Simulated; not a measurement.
# Run report: Mo2B2, single-point calculation

The run: single-point calculation of Mo2B2, multiplicity 3. Method and program: UKS PBE-QIDH (frozen core)/def2-TZVP.

The geometry comes from this level: r2SCAN-D4/def2-TZVP.

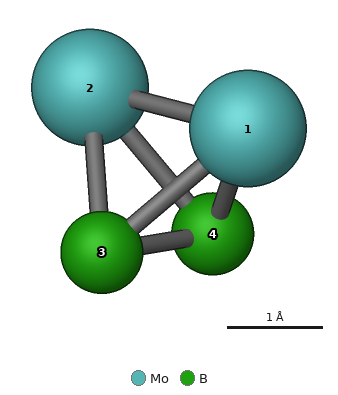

Figure 1. The input geometry (ball-and-stick view, seen at a tilt; atoms are numbered from 1 in the order of the input). Sticks mark near contacts. Bond lengths as drawn: B–B 1.82 Å, B–Mo 2.04 Å and Mo–Mo 2.18 Å.

Key numbers

```tsv
quantity	value
outcome	converged
total energy	−5051.8678 eV
mean-field energy	−5039.0471 eV
⟨S²⟩	2.910
SCF solution under orbital rotations	stable
hardware	4 threads of Arm Neoverse V1, 23 GiB of memory available, shared host
wall time	9 s (CPU time 34 s)
peak memory	0.42 GiB
```

⟨S²⟩ is 2.91 against 2.00 for a pure state: the solution is spin-contaminated.

The input
```yaml
crystal:
  periodic: [false, false, false]
  atoms:
    - {symbol: Mo, position_ang: [-1.083175, -0.483087, -0.560947]}
    - {symbol: Mo, position_ang: [-0.184941, 0.306609, 1.262148]}
    - {symbol: B, position_ang: [0.383966, 0.928584, -0.591390]}
    - {symbol: B, position_ang: [0.884150, -0.752105, -0.109812]}
basis:
  gaussian: {orbitals: def2-TZVP, initial_orbitals: start.molden}
magnetization: {spin_polarized: true, initial_magnetization: 2}
hamiltonian: {xc: {name: PBE-QIDH}}
scf: {omitted_lower_state_checks: [starts]}
```

Run as:
```bash
dft run in.yaml --threads 4 --pin off --events-out ev --progress --plain --max-ram 3916MiB
```

The program's output
```
Functional definition: PBE-QIDH
  name "PBE-QIDH"
  cite "Brémond, Sancho-García, Pérez-Jiménez & Adamo, J. Chem. Phys. 141, 031101 (2014) doi:10.1063/1.4890314"
  cite "Perdew, Burke & Ernzerhof, Phys. Rev. Lett. 77, 3865 (1996) doi:10.1103/PhysRevLett.77.3865"
  parameter a = 3^(-1/3)
  parameter c = 1/3
  exchange = (1 - a)*pbe_x + a*exact_x
  correlation = (1 - c)*pbe_c + c*(mp2_os + mp2_ss)
these checks for a lower state are left out or cut short: starts
1102 factors; integrals over basis functions are off by at most 5.9e-4 eV
mean field evaluation 1: about -5038.2034 eV, gradient 6.8e0 eV
mean field evaluation 2: about -5038.5724 eV, gradient 7.9e-1 eV
mean field evaluation 4: about -5038.9507 eV, gradient 8.0e-2 eV
mean field evaluation 8: about -5039.0006 eV, gradient 1.2e0 eV
mean field evaluation 16: about -5039.0471 eV, gradient 2.4e-4 eV
mean field -5039.04710147 eV, -185.1815653902 hartree, gradient 3.4e-6 eV, S^2 2.909942; 0 other end points of the search recorded, 0 dependent functions left out
2 core orbitals not correlated: weight in the atoms' cores, before any rotation towards them, 1.000 or more for the frozen orbitals, at most 0.000 for the correlated occupied ones
reference -5039.04711447 eV, -185.1815658680 hartree; 18, 16 occupied and 122, 124 virtual orbitals, 1102 factors
second order -38.46198765 eV of doubles, -0.00000000 eV of singles
Total energy: -5051.86777702 eV, -185.6527165265 hartree
Checks for a lower state left out: starts
```
